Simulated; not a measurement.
Geometry relaxation of Hf₈O₁₉ (part 2 of 4)

Hf₈O₁₉ (slab, 27 atoms in the cell); DFT PBE+D3(BJ), scalar-relativistic, plane waves, PAW, no spin polarisation; cutoff 420 eV, 3×3×1 k-mesh, Gaussian smearing of 0.05 eV. The structure derives from an entry of the Crystallography Open Database. The input holds or restrains some coordinates. It belongs to a series of runs on one base structure; here: 1 O3 a cell, tilted, over a bridge O-Hf site.

Output, continued
```
relax step  16: F+E_penalty+E_count = -136584.96598092 eV  Δ(F+E_penalty+E_count) = -9.769e-2 eV  max|allowed force component| = 2.944e-1 eV/Å  Δτ_max = 0.2000 Å  (17 SCF iters, dr2 threshold 4.15e-5 eV, accepted)
SCF 17 converged in 21 iterations: F = -136585.045265 eV  dr2 = 2.60e-5
relax step  17: F+E_penalty+E_count = -136585.04526457 eV  Δ(F+E_penalty+E_count) = -7.928e-2 eV  max|allowed force component| = 2.742e-1 eV/Å  Δτ_max = 0.2000 Å  (21 SCF iters, dr2 threshold 2.73e-5 eV, accepted)
SCF 18 converged in 18 iterations: F = -136585.109889 eV  dr2 = 1.29e-5
relax step  18: F+E_penalty+E_count = -136585.10988878 eV  Δ(F+E_penalty+E_count) = -6.462e-2 eV  max|allowed force component| = 2.856e-1 eV/Å  Δτ_max = 0.1956 Å  (18 SCF iters, dr2 threshold 4.95e-5 eV, accepted)
SCF 19 converged in 16 iterations: F = -136585.182800 eV  dr2 = 9.39e-6
relax step  19: F+E_penalty+E_count = -136585.18280031 eV  Δ(F+E_penalty+E_count) = -7.291e-2 eV  max|allowed force component| = 3.366e-1 eV/Å  Δτ_max = 0.1951 Å  (16 SCF iters, dr2 threshold 7.08e-5 eV, accepted)
SCF 20 converged in 17 iterations: F = -136585.239607 eV  dr2 = 1.60e-5
relax step  20: F+E_penalty+E_count = -136585.23960663 eV  Δ(F+E_penalty+E_count) = -5.681e-2 eV  max|allowed force component| = 3.190e-1 eV/Å  Δτ_max = 0.1952 Å  (17 SCF iters, dr2 threshold 1.00e-4 eV, accepted)
SCF 21 converged in 24 iterations: F = -136585.280395 eV  dr2 = 7.24e-5
relax step  21: F+E_penalty+E_count = -136585.28039505 eV  Δ(F+E_penalty+E_count) = -4.079e-2 eV  max|allowed force component| = 1.981e-1 eV/Å  Δτ_max = 0.2000 Å  (24 SCF iters, dr2 threshold 9.14e-5 eV, accepted)
SCF 22 converged in 18 iterations: F = -136585.295655 eV  dr2 = 1.40e-5
relax step  22: F+E_penalty+E_count = -136585.29565455 eV  Δ(F+E_penalty+E_count) = -1.526e-2 eV  max|allowed force component| = 2.748e-1 eV/Å  Δτ_max = 0.1903 Å  (18 SCF iters, dr2 threshold 1.51e-5 eV, accepted)
SCF 23 converged in 16 iterations: F = -136585.309644 eV  dr2 = 2.72e-5
relax step  23: F+E_penalty+E_count = -136585.30964356 eV  Δ(F+E_penalty+E_count) = -1.399e-2 eV  max|allowed force component| = 1.159e-1 eV/Å  Δτ_max = 0.0877 Å  (16 SCF iters, dr2 threshold 2.91e-5 eV, accepted)
SCF 24 converged in 16 iterations: F = -136585.306600 eV  dr2 = 1.25e-6
relax step  24: F+E_penalty+E_count = -136585.30659957 eV  Δ(F+E_penalty+E_count) = +3.044e-3 eV  max|allowed force component| = 2.718e-1 eV/Å  Δτ_max = 0.2000 Å  (16 SCF iters, dr2 threshold 2.39e-6 eV, rejected (line search))
SCF 25 converged in 25 iterations: F = -136585.316943 eV  dr2 = 8.13e-8
relax step  25: F+E_penalty+E_count = -136585.31694257 eV  Δ(F+E_penalty+E_count) = -7.299e-3 eV  max|allowed force component| = 8.353e-2 eV/Å  Δτ_max = 0.1000 Å  (25 SCF iters, accepted)
SCF 26 converged in 21 iterations: F = -136585.318592 eV  dr2 = 8.36e-8
relax step  26: F+E_penalty+E_count = -136585.31859185 eV  Δ(F+E_penalty+E_count) = -1.649e-3 eV  max|allowed force component| = 3.964e-2 eV/Å  Δτ_max = 0.0613 Å  (21 SCF iters, accepted)
SCF 27 converged in 20 iterations: F = -136585.319351 eV  dr2 = 6.77e-8
relax step  27: F+E_penalty+E_count = -136585.31935084 eV  Δ(F+E_penalty+E_count) = -7.590e-4 eV  max|allowed force component| = 3.715e-2 eV/Å  Δτ_max = 0.0515 Å  (20 SCF iters, accepted)
SCF 28 converged in 22 iterations: F = -136585.320572 eV  dr2 = 7.31e-8
relax step  28: F+E_penalty+E_count = -136585.32057237 eV  Δ(F+E_penalty+E_count) = -1.222e-3 eV  max|allowed force component| = 7.347e-2 eV/Å  Δτ_max = 0.0752 Å  (22 SCF iters, accepted)
SCF 29 converged in 27 iterations: F = -136585.328086 eV  dr2 = 4.15e-6
relax step  29: F+E_penalty+E_count = -136585.32808644 eV  Δ(F+E_penalty+E_count) = -7.514e-3 eV  max|allowed force component| = 2.379e-1 eV/Å  Δτ_max = 0.1951 Å  (27 SCF iters, dr2 threshold 4.74e-6 eV, accepted)
SCF 30 converged in 22 iterations: F = -136585.354519 eV  dr2 = 2.34e-5
relax step  30: F+E_penalty+E_count = -136585.35451913 eV  Δ(F+E_penalty+E_count) = -2.643e-2 eV  max|allowed force component| = 4.378e-1 eV/Å  Δτ_max = 0.1988 Å  (22 SCF iters, dr2 threshold 5.66e-5 eV, accepted)
SCF 31 converged in 20 iterations: F = -136585.412477 eV  dr2 = 4.97e-5
relax step  31: F+E_penalty+E_count = -136585.41247656 eV  Δ(F+E_penalty+E_count) = -5.796e-2 eV  max|allowed force component| = 6.042e-1 eV/Å  Δτ_max = 0.1983 Å  (20 SCF iters, dr2 threshold 1.00e-4 eV, accepted)
SCF 32 converged in 17 iterations: F = -136585.485422 eV  dr2 = 2.78e-5
relax step  32: F+E_penalty+E_count = -136585.48542194 eV  Δ(F+E_penalty+E_count) = -7.295e-2 eV  max|allowed force component| = 7.385e-1 eV/Å  Δτ_max = 0.1959 Å  (17 SCF iters, dr2 threshold 1.00e-4 eV, accepted)
SCF 33 converged in 19 iterations: F = -136585.524379 eV  dr2 = 4.63e-5
relax step  33: F+E_penalty+E_count = -136585.52437881 eV  Δ(F+E_penalty+E_count) = -3.896e-2 eV  max|allowed force component| = 7.652e-1 eV/Å  Δτ_max = 0.1955 Å  (19 SCF iters, dr2 threshold 1.00e-4 eV, accepted)
SCF 34 converged in 15 iterations: F = -136585.583475 eV  dr2 = 5.30e-5
relax step  34: F+E_penalty+E_count = -136585.58347538 eV  Δ(F+E_penalty+E_count) = -5.910e-2 eV  max|allowed force component| = 4.478e-1 eV/Å  Δτ_max = 0.2000 Å  (15 SCF iters, dr2 threshold 1.00e-4 eV, accepted)
SCF 35 converged in 17 iterations: F = -136585.561137 eV  dr2 = 6.39e-5
relax step  35: F+E_penalty+E_count = -136585.56113681 eV  Δ(F+E_penalty+E_count) = +2.234e-2 eV  max|allowed force component| = 7.089e-1 eV/Å  Δτ_max = 0.1953 Å  (17 SCF iters, dr2 threshold 6.87e-5 eV, rejected (line search))
SCF 36 converged in 21 iterations: F = -136585.614722 eV  dr2 = 2.79e-8
relax step  36: F+E_penalty+E_count = -136585.61472153 eV  Δ(F+E_penalty+E_count) = -3.125e-2 eV  max|allowed force component| = 1.804e-1 eV/Å  Δτ_max = 0.0976 Å  (21 SCF iters, accepted)
SCF 37 converged in 17 iterations: F = -136585.624541 eV  dr2 = 3.91e-6
relax step  37: F+E_penalty+E_count = -136585.62454148 eV  Δ(F+E_penalty+E_count) = -9.820e-3 eV  max|allowed force component| = 1.140e-1 eV/Å  Δτ_max = 0.1000 Å  (17 SCF iters, dr2 threshold 5.29e-6 eV, accepted)
SCF 38 converged in 18 iterations: F = -136585.631780 eV  dr2 = 1.40e-6
relax step  38: F+E_penalty+E_count = -136585.63177979 eV  Δ(F+E_penalty+E_count) = -7.238e-3 eV  max|allowed force component| = 1.355e-1 eV/Å  Δτ_max = 0.1463 Å  (18 SCF iters, dr2 threshold 2.11e-6 eV, accepted)
SCF 39 converged in 16 iterations: F = -136585.633320 eV  dr2 = 6.45e-6
relax step  39: F+E_penalty+E_count = -136585.63332015 eV  Δ(F+E_penalty+E_count) = -1.540e-3 eV  max|allowed force component| = 1.492e-1 eV/Å  Δτ_max = 0.0694 Å  (16 SCF iters, dr2 threshold 7.33e-6 eV, accepted)
SCF 40 converged in 12 iterations: F = -136585.635096 eV  dr2 = 1.73e-5
relax step  40: F+E_penalty+E_count = -136585.63509584 eV  Δ(F+E_penalty+E_count) = -1.776e-3 eV  max|allowed force component| = 6.081e-2 eV/Å  Δτ_max = 0.0727 Å  (12 SCF iters, dr2 threshold 2.23e-5 eV, accepted)
SCF 41 converged in 18 iterations: F = -136585.635843 eV  dr2 = 5.23e-8
relax step  41: F+E_penalty+E_count = -136585.63584254 eV  Δ(F+E_penalty+E_count) = -7.467e-4 eV  max|allowed force component| = 7.012e-2 eV/Å  Δτ_max = 0.0190 Å  (18 SCF iters, accepted)
SCF iter   1: F=—  HF=-136585.638842 eV  |F-HF|=—  |Δ(HF+E_count)|=         —  Δρ=2.24e-3  dr2=1.08e-2  ethr=3.76e-5  p=0.220 e·Å  D=5.14e-2 V/Å  ΔV_dip=-1.49 eV  dr2_dipole=2.04e-4  V_vac-E_F(+/−)=6.70/8.19 eV  ⟨swp⟩=2.0  Hψ=1836  notcnv=0  defer=133
efield: sawtooth ramp at fractional position 0.9865 (handed on by an earlier solve), width 0.0400; the density the first Hamiltonian is built on has a dipole p = 0.220 e·Å; the dipole correction subtracts the counter field D = 5.14e-2 V/Å, which shifts the + side's vacuum level by -1.49 eV against the − side's; the planar-averaged density in the ramp window peaks in size at 1.3e-6 e/Å³
preconditioner: auto → LDOS  [insulator: Δε(μ)=0.080 eV  Ē_g=17.362 eV  σ=0.050 eV  W_gap=0.59  n_scr=156 (ndim 8)  ℏωp=23.3 eV  f_vac=0.578  D(μ)=17.00/eV (n_scr^D=114)  ε∞_Penn≈2.8  β→1.0]
SCF iter   2: F=—  HF=-136585.636953 eV  |F-HF|=—  |Δ(HF+E_count)|=   1.89e-3  Δρ=6.97e-4  dr2=2.42e-3  ethr=3.35e-6  p=0.221 e·Å  D=5.17e-2 V/Å  ΔV_dip=-1.50 eV  dr2_dipole=2.92e-5  V_vac-E_F(+/−)=6.70/8.20 eV  ⟨swp⟩=2.8  Hψ=1842  notcnv=0  defer=133
SCF iter   3: F=—  HF=-136585.636534 eV  |F-HF|=—  |Δ(HF+E_count)|=   4.19e-4  Δρ=3.15e-4  dr2=8.03e-4  ethr=7.51e-7  p=0.221 e·Å  D=5.17e-2 V/Å  ΔV_dip=-1.50 eV  dr2_dipole=1.32e-5  V_vac-E_F(+/−)=6.69/8.20 eV  ⟨swp⟩=2.6  Hψ=1602  notcnv=0  defer=133
SCF iter   4: F=—  HF=-136585.636484 eV  |F-HF|=—  |Δ(HF+E_count)|=   5.02e-5  Δρ=2.64e-4  dr2=5.26e-4  ethr=2.49e-7  p=0.221 e·Å  D=5.18e-2 V/Å  ΔV_dip=-1.50 eV  dr2_dipole=4.25e-6  V_vac-E_F(+/−)=6.69/8.20 eV  ⟨swp⟩=2.0  Hψ=1599  notcnv=0  defer=133
SCF iter   5: F=—  HF=-136585.636478 eV  |F-HF|=—  |Δ(HF+E_count)|=   5.51e-6  Δρ=2.34e-4  dr2=4.02e-4  ethr=1.63e-7  p=0.221 e·Å  D=5.18e-2 V/Å  ΔV_dip=-1.50 eV  dr2_dipole=1.74e-7  V_vac-E_F(+/−)=6.69/8.20 eV  ⟨swp⟩=2.0  Hψ=1126  notcnv=0  defer=133
SCF iter   6: F=—  HF=-136585.636518 eV  |F-HF|=—  |Δ(HF+E_count)|=   3.95e-5  Δρ=2.12e-4  dr2=3.30e-4  ethr=1.25e-7  p=0.222 e·Å  D=5.18e-2 V/Å  ΔV_dip=-1.50 eV  dr2_dipole=7.00e-9  V_vac-E_F(+/−)=6.69/8.20 eV  ⟨swp⟩=2.0  Hψ=1123  notcnv=0  defer=133
SCF iter   7: F=—  HF=-136585.636576 eV  |F-HF|=—  |Δ(HF+E_count)|=   5.81e-5  Δρ=1.58e-4  dr2=1.94e-4  ethr=1.02e-7  p=0.222 e·Å  D=5.18e-2 V/Å  ΔV_dip=-1.50 eV  dr2_dipole=5.58e-7  V_vac-E_F(+/−)=6.69/8.20 eV  ⟨swp⟩=2.0  Hψ=1310  notcnv=0  defer=133
SCF iter   8: F=—  HF=-136585.636604 eV  |F-HF|=—  |Δ(HF+E_count)|=   2.76e-5  Δρ=8.67e-5  dr2=7.18e-5  ethr=6.02e-8  p=0.222 e·Å  D=5.18e-2 V/Å  ΔV_dip=-1.50 eV  dr2_dipole=4.20e-6  V_vac-E_F(+/−)=6.69/8.20 eV  ⟨swp⟩=2.0  Hψ=1478  notcnv=0  defer=133
SCF iter   9: F=—  HF=-136585.636297 eV  |F-HF|=—  |Δ(HF+E_count)|=   3.06e-4  Δρ=5.77e-5  dr2=3.07e-5  ethr=2.23e-8  p=0.222 e·Å  D=5.18e-2 V/Å  ΔV_dip=-1.50 eV  dr2_dipole=3.71e-7  V_vac-E_F(+/−)=6.69/8.20 eV  ⟨swp⟩=2.0  Hψ=1479  notcnv=0  defer=133
SCF iter  10: F=—  HF=-136585.636296 eV  |F-HF|=—  |Δ(HF+E_count)|=   8.46e-7  Δρ=5.35e-5  dr2=2.31e-5  ethr=9.52e-9  p=0.222 e·Å  D=5.18e-2 V/Å  ΔV_dip=-1.50 eV  dr2_dipole=4.11e-7  V_vac-E_F(+/−)=6.69/8.20 eV  ⟨swp⟩=2.0  Hψ=1105  notcnv=0  defer=133
SCF iter  11: F=—  HF=-136585.636294 eV  |F-HF|=—  |Δ(HF+E_count)|=   2.58e-6  Δρ=4.82e-5  dr2=1.97e-5  ethr=7.17e-9  p=0.222 e·Å  D=5.18e-2 V/Å  ΔV_dip=-1.50 eV  dr2_dipole=1.04e-6  V_vac-E_F(+/−)=6.69/8.20 eV  ⟨swp⟩=1.8  Hψ=855  notcnv=0  defer=133
SCF iter  12: F=—  HF=-136585.636296 eV  |F-HF|=—  |Δ(HF+E_count)|=   2.05e-6  Δρ=4.16e-5  dr2=1.49e-5  ethr=6.11e-9  p=0.222 e·Å  D=5.18e-2 V/Å  ΔV_dip=-1.50 eV  dr2_dipole=1.00e-6  V_vac-E_F(+/−)=6.69/8.20 eV  ⟨swp⟩=2.0  Hψ=1166  notcnv=0  defer=133
SCF iter  13: F=—  HF=-136585.636300 eV  |F-HF|=—  |Δ(HF+E_count)|=   4.39e-6  Δρ=2.86e-5  dr2=6.01e-6  ethr=4.62e-9  p=0.222 e·Å  D=5.18e-2 V/Å  ΔV_dip=-1.50 eV  dr2_dipole=7.19e-7  V_vac-E_F(+/−)=6.69/8.20 eV  ⟨swp⟩=2.0  Hψ=1174  notcnv=0  defer=133
SCF iter  14: F=—  HF=-136585.636313 eV  |F-HF|=—  |Δ(HF+E_count)|=   1.26e-5  Δρ=1.64e-5  dr2=1.92e-6  ethr=1.87e-9  p=0.222 e·Å  D=5.18e-2 V/Å  ΔV_dip=-1.50 eV  dr2_dipole=4.56e-8  V_vac-E_F(+/−)=6.69/8.20 eV  ⟨swp⟩=2.0  Hψ=1480  notcnv=0  defer=133
SCF iter  15: F=—  HF=-136585.636316 eV  |F-HF|=—  |Δ(HF+E_count)|=   3.32e-6  Δρ=9.27e-6  dr2=6.67e-7  ethr=5.96e-10  p=0.222 e·Å  D=5.18e-2 V/Å  ΔV_dip=-1.50 eV  dr2_dipole=3.15e-8  V_vac-E_F(+/−)=6.69/8.20 eV  ⟨swp⟩=2.6  Hψ=1471  notcnv=0  defer=133
SCF iter  16: F=—  HF=-136585.636317 eV  |F-HF|=—  |Δ(HF+E_count)|=   1.05e-6  Δρ=7.37e-6  dr2=4.43e-7  ethr=2.07e-10  p=0.222 e·Å  D=5.18e-2 V/Å  ΔV_dip=-1.50 eV  dr2_dipole=2.09e-8  V_vac-E_F(+/−)=6.69/8.20 eV  ⟨swp⟩=2.6  Hψ=1464  notcnv=0  defer=133
SCF iter  17: F=—  HF=-136585.636317 eV  |F-HF|=—  |Δ(HF+E_count)|=   3.36e-7  Δρ=5.69e-6  dr2=2.84e-7  ethr=1.38e-10  p=0.222 e·Å  D=5.18e-2 V/Å  ΔV_dip=-1.50 eV  dr2_dipole=1.44e-8  V_vac-E_F(+/−)=6.69/8.20 eV  ⟨swp⟩=2.0  Hψ=1485  notcnv=0  defer=133
SCF iter  18: F=—  HF=-136585.636318 eV  |F-HF|=—  |Δ(HF+E_count)|=   4.45e-7  Δρ=4.40e-6  dr2=1.64e-7  ethr=8.81e-11  p=0.222 e·Å  D=5.18e-2 V/Å  ΔV_dip=-1.50 eV  dr2_dipole=3.35e-9  V_vac-E_F(+/−)=6.69/8.20 eV  ⟨swp⟩=2.0  Hψ=1104  notcnv=0  defer=133
SCF iter  19: F=-136585.636319 eV  HF=-136585.636318 eV  |F-HF|=6.07e-7  |Δ(HF+E_count)|=   4.78e-7  Δρ=3.47e-6  dr2=9.99e-8  ethr=3.11e-11  p=0.222 e·Å  D=5.18e-2 V/Å  ΔV_dip=-1.50 eV  dr2_dipole=5.24e-11  V_vac-E_F(+/−)=6.69/8.20 eV  ⟨swp⟩=17.0  Hψ=8336  notcnv=0
SCF 42 converged in 19 iterations: F = -136585.636319 eV  dr2 = 9.99e-8
relax step  42: F+E_penalty+E_count = -136585.63631895 eV  Δ(F+E_penalty+E_count) = -4.764e-4 eV  max|allowed force component| = 3.575e-2 eV/Å  Δτ_max = 0.0169 Å  (19 SCF iters, accepted)
```

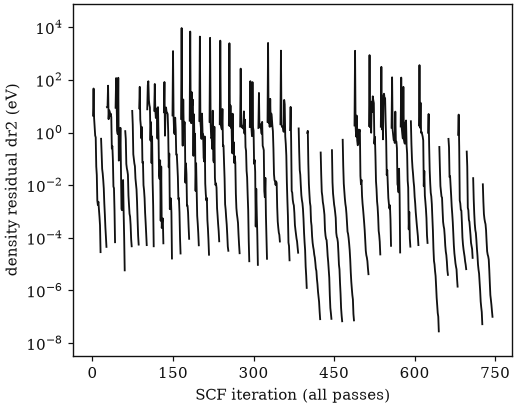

Fig. 1: Convergence of the self-consistent field: density residual dr2 against the SCF iteration. The dotted lines part the SCF passes of the relaxation: geometry steps, rejected trials and re-solves on a re-selected basis. The 42 passes take 11 to 27 iterations each, 745 in all.

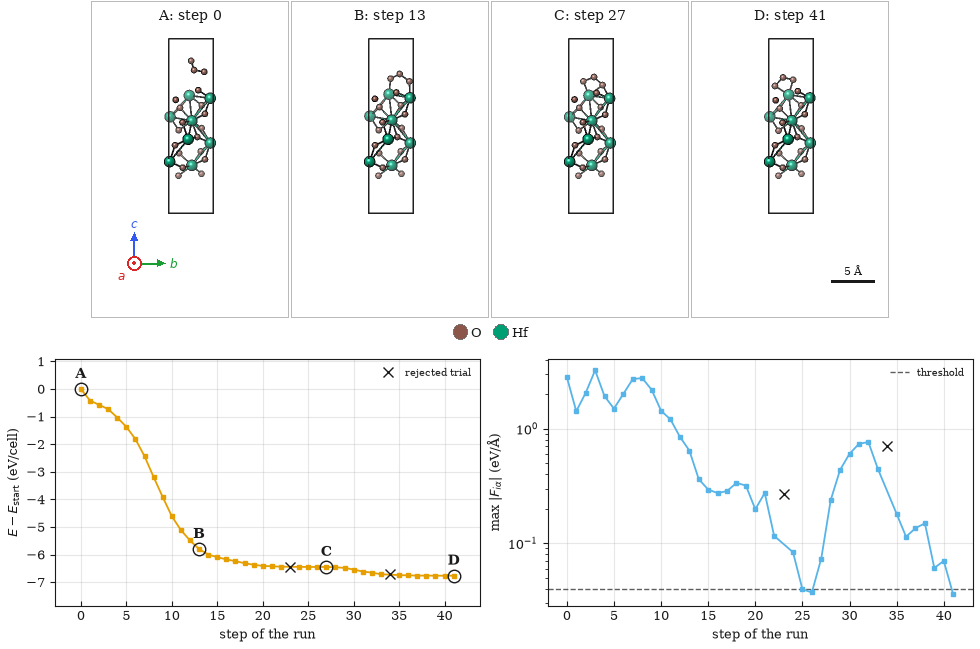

Fig. 2: Frames of the restrained relaxation (ball-and-stick view of the cell of the calculation, with the vacuum cut short (origin shifted), along the a axis) above the curves, on which the letters mark them (the first geometry is step 0 here and step 1 in the log).

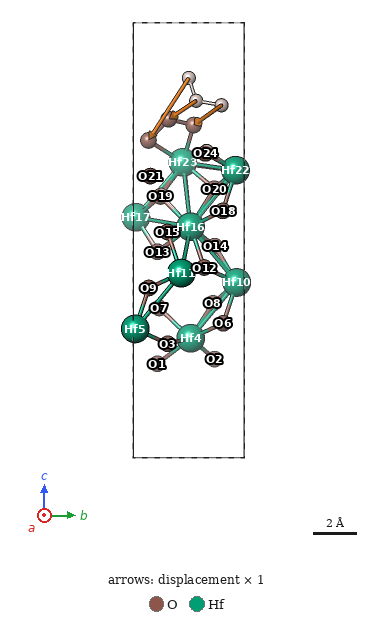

Fig. 3: Start (faint) and end (solid) with the displacements as orange arrows, at true length (ball-and-stick view of the cell of the calculation, with the vacuum cut short (origin shifted), along the a axis). O25 moves most: 3.56 Å. Largest moves by element: O 3.56 Å, Hf 0.16 Å. The lattice vectors keep their values. Among the contacts that change: Hf22–O25 5.308 → 2.173 Å, Hf23–O27 4.466 → 2.085 Å, Hf23–O25 4.520 → 2.259 Å, O26–O27 1.234 → 1.398 Å. New near contacts form: Hf22–O25 (5.31 → 2.17 Å), Hf23–O25 (4.52 → 2.26 Å), Hf23–O27 (4.47 → 2.08 Å). Among the angles that change: O25–O26–O27 120.0° → 103.1°, Hf22–O24–Hf23 129.1° → 139.2°, Hf22–O19–Hf23 110.5° → 103.6°. After 41 geometry steps the energy has fallen by 6.764 eV per cell of the calculation. Largest force component left free by the constraints: 2.8 eV/Å at the start, 0.036 eV/Å at the end. The line search rejected the trial steps at points 23, 34 (counted from 0) and went back. (Atoms are counted from 1 in the order of the input.)

```
WARN: The output density's exchange-correlation potential varies sharply where the density is thin. Do not read a vacuum level from v_tot or v_xc, or from such a field of the output density. On a cell that repeats whose density bears no net charge and no dipole along the vacuum's axis use v_es (v_loc + v_h of the components); under efield.dipole_correction with no amplitude use v_es + v_field, which holds any external_charges[].barrier, or the levels of the report's work_function block, which leave it out; under a non-zero efield.amplitude the vacuum is tilted and has no level; on a cell that repeats and bears such a dipole with no correction it is tilted too, and efield.dipole_correction with no amplitude gives each side of its ramp a level where efield: is served; in a cell that repeats whose density bears a net charge (total_charge, or a fill off its count) it is curved and has none; of a slab under crystal.periodic whose density bears no net charge use v_es, which has a level on each side, short of where the two are joined; of another it falls or rises all the way out and has none; of a slab beside external_charges read slab_vacuum_level instead, which it has where they leave it neutral. The grid or the basis barely resolves most such structure, and the values can differ between equally converged runs; as a rule a tighter scf.convergence.dr2_threshold does not remove it. Where the density itself ripples (under the LDA too) a higher basis.ecutwfc lessens it. The files hold the spikes' plane waves up to the density's cutoff. Files: v_tot_of_output_density and the like, and their columns of v_z.tsv (output.write_potential); v_xc_of_output_density and the like, and their columns of v_comp_z.tsv (output.write_potential_components). Measured: with its Gaussian average of σ = 0.25 Å subtracted twice, the exchange-correlation potential is over 0.1 eV at 155 of the grid points where the equally averaged density (valence and model cores) is under 1e-3 e/Å³, and 0.196 eV at the most among them, at an averaged density of 8.6e-7 e/Å³. The input density's (outcome.potential() and, of a run that writes arrays, v_tot and v_xc) is over 0.1 eV, so measured, at 2557 points of its own thin density, 0.251 eV at the most. See output.write_potential in the manual, Limitations
SCF converged after 19 iterations
Free energy (F): -136585.636319 eV
Harris-Foulkes:  -136585.636318 eV  (|F-HF|=6.07e-7)
Internal energy: -136585.615099 eV  (E = F + TS)
E sigma→0 (E₀):  -136585.625709 eV
Entropy (-TS):   -0.021220 eV (-0.786 meV/atom)
Fermi energy:    1.076702 eV
Dipole field:    D = 0.051833 V/Å  (p = 0.221725 e·Å, saw-weighted, corrected)
Work function:   Φ+ = 6.6907 eV   Φ− = 8.1952 eV
Levels:          The Fermi level and band energies are counted from a zero that moves with the ramp; work functions are not
```

Run time: the PBE+D3(BJ) relaxation behind this (27 atoms in its input) took 18 min (wall time) on 4 threads of Intel Xeon 6975P-C (Granite Rapids), with a peak memory of 3.2 GiB. Launch command: `dft run input.yaml --threads 4 --pin off --max-ram 10240MiB --backend cpu --events-out ev --progress --plain --runs-dir out`. The host was shared, and the program was a development build.
